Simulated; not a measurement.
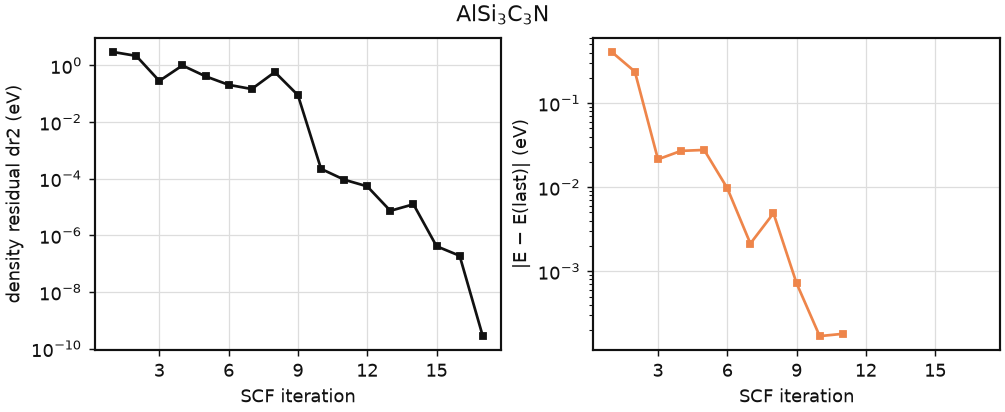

The plot shows the SCF iterations of a calculation: density residual dr2, distance of the Harris–Foulkes energy from its last value. Energy differences below 3 × 10⁻⁶ eV aren't drawn. The starting density is a sum of atomic densities corrected by a trained network.

AlSi3C3N (interface cell, 32 atoms in the cell), run with an electronic-structure code.

```
crystal:
  lattice:
    - [3.0592956146, 0.0, 0.0]
    - [-1.5296478073, 2.6494277199, 0.0]
    - [0.0, 0.0, 40.4727304814]
  atoms:
    - { symbol: Si, position: [0.0, 0.0, 0.0157921669] }
    - { symbol: C, position: [0.6666666667, 0.3333333333, 0.0319579123] }
    - { symbol: Si, position: [0.6666666667, 0.3333333333, 0.0779276415] }
    - { symbol: C, position: [0.3333333333, 0.6666666667, 0.0936174791] }
    - { symbol: Si, position: [0.3333333333, 0.6666666667, 0.1396698352] }
    - { symbol: C, position: [0.0, 0.0, 0.155327242] }
    - { symbol: Si, position: [0.0, 0.0, 0.2015522457] }
    - { symbol: C, position: [0.3333333333, 0.6666666667, 0.2173367242] }
    - { symbol: Si, position: [0.3333333333, 0.6666666667, 0.263406007] }
    - { symbol: C, position: [0.6666666667, 0.3333333333, 0.2790830056] }
    - { symbol: Si, position: [0.6666666667, 0.3333333333, 0.325152783] }
    - { symbol: C, position: [0.0, 0.0, 0.3408008059] }
    - { symbol: Si, position: [0.0, 0.0, 0.3870238389] }
    - { symbol: C, position: [0.6666666667, 0.3333333333, 0.402809424] }
    - { symbol: Si, position: [0.6666666667, 0.3333333333, 0.4488763979] }
    - { symbol: C, position: [0.3333333333, 0.6666666667, 0.4645549779] }
    - { symbol: Si, position: [0.3333333333, 0.6666666667, 0.5106227042] }
    - { symbol: C, position: [0.0, 0.0, 0.5262845025] }
    - { symbol: Si, position: [0.0, 0.0, 0.5724863252] }
    - { symbol: C, position: [0.3333333333, 0.6666666667, 0.5882553158] }
    - { symbol: Si, position: [0.3333333333, 0.6666666667, 0.6341289637] }
    - { symbol: C, position: [0.6666666667, 0.3333333333, 0.649884116] }
    - { symbol: Si, position: [0.6666666667, 0.3333333333, 0.6954623352] }
    - { symbol: C, position: [0.0, 0.0, 0.7123699953] }
    - { symbol: "N", position: [0.0, 0.0, 0.7506582372] }
    - { symbol: Al, position: [0.3333333333, -0.3333333333, 0.7671021279] }
    - { symbol: "N", position: [0.3333333333, -0.3333333333, 0.8124720373] }
    - { symbol: Al, position: [0.0, 0.0, 0.8293325227] }
    - { symbol: "N", position: [0.0, 0.0, 0.8746552023] }
    - { symbol: Al, position: [0.3333333333, -0.3333333333, 0.89144776] }
    - { symbol: "N", position: [0.3333333333, -0.3333333333, 0.9368381749] }
    - { symbol: Al, position: [0.0, 0.0, 0.9541041029] }
basis:
  ecutwfc: 420
  ecutrho_ratio: 12
kpoints:
  mp_grid: { grid: [9, 9, 1] }
hamiltonian:
  xc: lda
scf:
  occupations: { method: gaussian, width: 0.05 }
output:
  forces: true
  eigenvalues: true
  stress: true
accuracy: medium
```

Launched with:
```bash
dft run input.yaml --threads 8 --pin off --max-ram 20480MiB --backend cpu --events-out ev --progress --plain --runs-dir out
```

### How did this run end?

It converged, after 17 iterations. The residual falls unevenly and jumps up by a factor of two or more twice on the way down.

### What is the residual at the start and at the end?

It starts near 3 and ends near 3 × 10⁻¹⁰ eV.

Time and hardware: the run behind this (32 atoms in its input) took 33 s on 8 threads of Intel Xeon at 2.1 GHz (Emerald Rapids), with a peak memory of 1.7 GiB. The host was shared, so the time is rough. The program was a development build.
